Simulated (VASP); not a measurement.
Consider C (Diamond), space group Fd-3m.

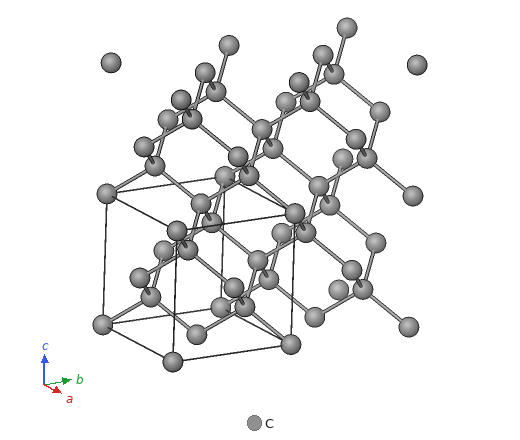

The structure (carbon grey). Bonds to atoms that aren't drawn are left out. 1×2×2 conventional cells are drawn. Some periodic images of atoms are drawn too.

Symmetry: Fd-3m, No. 227, cubic system. Conventional cell: a = 3.567 Å, b = 3.567 Å, c = 3.567 Å, α = 90.00°, β = 90.00°, γ = 90.00°. Nearest to C lie 4 C at 1.54 Å.

```
C
1.0
     0.00000    1.78337    1.78337
     1.78337    0.00000    1.78337
     1.78337    1.78337    0.00000
C
2
Direct
  0.75000 0.75000 0.75000
  0.50000 0.50000 0.50000
```

Computed with VASP 6.6.1: PBE; plane waves and PAW (C_GW). Settings: PAW datasets (C_GW), PAW release PBE 64, 8×8×8 k-mesh, ENCUT 440 eV, ISMEAR 0, SIGMA 0.01 eV.

The highest empty bands on the path are converged less tightly, to about 0.1 eV.

Q: Give the electronic bands at this level of theory.

The 8 valence electrons fill 4 bands exactly, which allows a gap. On this path the gap is indirect, 4.13 eV, with the valence top at Γ and the conduction bottom between Γ and X. The least direct gap is 5.59 eV.

Electronic bands along the path, in eV, zero at the valence-band top; v1 is the highest filled band, c1 the lowest empty one:

| point | v3 | v2 | v1 | c1 | c2 | c3 | c4 |
| --- | --- | --- | --- | --- | --- | --- | --- |
| Γ | 0.00 | 0.00 | 0.00 | 5.59 | 5.59 | 5.59 | 13.32 |
| X | -12.76 | -6.29 | -6.29 | 4.76 | 4.76 | 16.81 | 16.81 |
| W | -11.97 | -8.31 | -8.31 | 10.63 | 10.63 | 12.32 | 12.32 |
| K | -11.73 | -9.31 | -5.36 | 5.68 | 10.75 | 14.37 | 15.63 |
| Γ | 0.00 | 0.00 | 0.00 | 5.59 | 5.59 | 5.59 | 13.32 |
| L | -13.37 | -2.79 | -2.79 | 8.46 | 8.46 | 8.84 | 15.70 |
| U | -11.73 | -9.31 | -5.36 | 5.68 | 10.75 | 14.37 | 15.63 |
| W | -11.97 | -8.31 | -8.31 | 10.63 | 10.63 | 12.32 | 12.32 |
| L | -13.37 | -2.79 | -2.79 | 8.46 | 8.46 | 8.84 | 15.70 |
| K | -11.73 | -9.31 | -5.36 | 5.68 | 10.75 | 14.37 | 15.63 |
| jump to U | -11.73 | -9.31 | -5.36 | 5.68 | 10.75 | 14.37 | 15.63 |
| X | -12.76 | -6.29 | -6.29 | 4.76 | 4.76 | 16.81 | 16.81 |

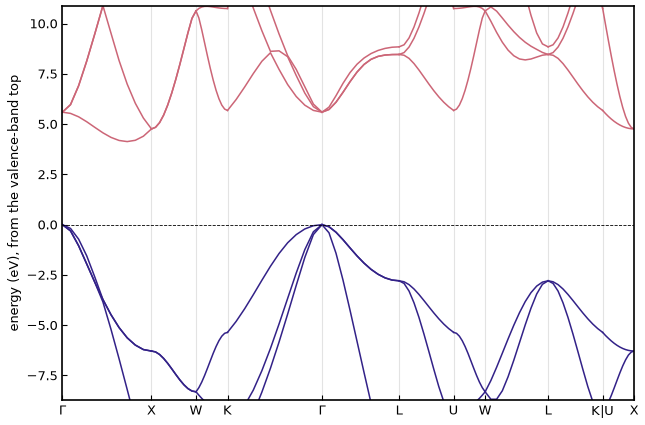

Electronic bands along the path; lines of filled and empty bands in two colours.

Measured cost: 2 s on 8 MPI ranks of Intel Xeon 6975P-C (Granite Rapids), shared host (VASP, SCF and bands, PBE, C, 2 atoms, k-mesh 8×8×8, cutoff 440 eV).

[Lines on the potential files, build, host, timing and source positions are cut from VASP's logs without a mark.]

[Logs are printed without paths, hosts, clocks, repeated set-up lines and the standing remarks that a program may print on its own settings, such as how far it seeks lower states.]

[Hosts, paths, dates, database ids (printed as entryN), source tags and the programs' standing remarks are cut or masked in the printed files.]

[Pressures printed for these runs are not shown converged in the cutoff: they can be off by several GPa and have the wrong sign.]

[In band tables of VASP the shares of atoms and orbitals are scaled to a sum of 1 inside the atoms' spheres.]
